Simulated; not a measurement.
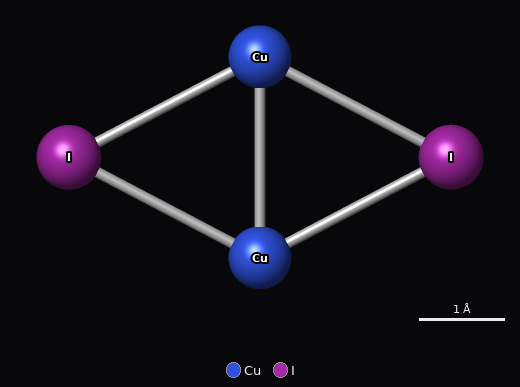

Figure 1. The input geometry (ball-and-stick view, seen on its broad side). Sticks mark near contacts.

# Run report: Cu2I2 (charge −1), single-point calculation

- system: Cu2I2 ((CuI)2 ring), charge −1, multiplicity 2
- method: UKS PBE0-D4/def2-SVP

The geometry comes from this level: PBE0-D4/def2-SVP.

## Output
```
Functional definition: PBE0
  name "PBE0"
  cite "Adamo & Barone, J. Chem. Phys. 110, 6158 (1999) doi:10.1063/1.478522"
  cite "Perdew, Burke & Ernzerhof, Phys. Rev. Lett. 77, 3865 (1996) doi:10.1103/PhysRevLett.77.3865"
  parent pbe
  parameter a = 0.25
  parameter kappa = 0.804
  parameter beta = 0.06672455060314922
  exchange = (1 - a)*pbe_x(kappa = kappa, mu = beta*pi^2/3) + a*exact_x
  correlation = pbe_c(beta = beta)
1368 factors; integrals over basis functions are off by at most 5.2e-4 eV
mean field evaluation 1: about -105462.1271 eV, gradient 6.6e0 eV
mean field evaluation 2: about -105462.1070 eV, gradient 9.6e0 eV
mean field evaluation 4: about -105462.4144 eV, gradient 6.0e-1 eV
mean field evaluation 8: about -105462.5828 eV, gradient 1.1e-1 eV
mean field evaluation 16: about -105462.5831 eV, gradient 9.8e-5 eV
mean field evaluation 32: about -105462.4491 eV, gradient 3.8e-1 eV
mean field -105462.58306166 eV, -3875.6784424096 hartree, gradient 5.0e-6 eV, S^2 0.756173; 3 other end points of the search recorded, 0 dependent functions left out
reference -105462.58309485 eV, -3875.6784436295 hartree; 55, 54 occupied and 59, 60 virtual orbitals, 1368 factors
Total energy: -105462.78602188 eV, -3875.6859010602 hartree
```

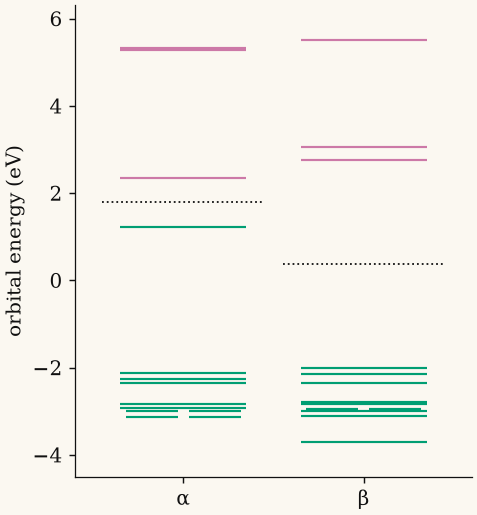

Figure 2. Orbital energies near the frontier for α and β spins; the dotted line parts filled from empty levels, and levels within 0.02 eV of each other stand side by side. α: highest filled 1.23 eV, lowest empty 2.35 eV, 1.12 eV apart; β: highest filled −2.01 eV, lowest empty 2.76 eV, 4.77 eV apart.

This output came from the following input.

## Input file
```yaml
crystal:
  periodic: [false, false, false]
  atoms:
    - {symbol: Cu, position_ang: [0.723322, -0.487109, -0.804638]}
    - {symbol: I, position_ang: [-1.783594, -0.666202, -1.200003]}
    - {symbol: Cu, position_ang: [-0.723317, 0.487116, 0.804624]}
    - {symbol: I, position_ang: [1.783589, 0.666195, 1.200017]}
basis:
  gaussian: {orbitals: def2-SVP}
total_charge: -1
magnetization: {spin_polarized: true, initial_magnetization: 1}
hamiltonian: {xc: pbe0, dispersion: d4}
output: {orbitals: {seedname: orbitals}}
```

Launch command:
```bash
dft run in.yaml --threads 4 --pin off --events-out ev --progress --plain --max-ram 3916MiB
```

## Summary

```json
{"quantity": "outcome", "value": "converged"}
{"quantity": "total energy", "value": "−105462.7860 eV"}
{"quantity": "mean-field energy", "value": "−105462.5831 eV"}
{"quantity": "dispersion energy", "value": "−0.2029 eV"}
{"quantity": "⟨S²⟩", "value": "0.756"}
{"quantity": "SCF solution under orbital rotations", "value": "stable"}
{"quantity": "HOMO (either spin)", "value": "1.23 eV"}
{"quantity": "LUMO (either spin)", "value": "2.35 eV"}
{"quantity": "hardware", "value": "4 threads of Arm Neoverse V2, 23 GiB of memory available, shared host"}
{"quantity": "wall time", "value": "20 s (CPU time 73 s)"}
{"quantity": "peak memory", "value": "0.68 GiB"}
```

## Remarks

The highest filled orbital lies above zero: either the extra electron isn't bound at this level, or the self-interaction error of the functional lifts the level.
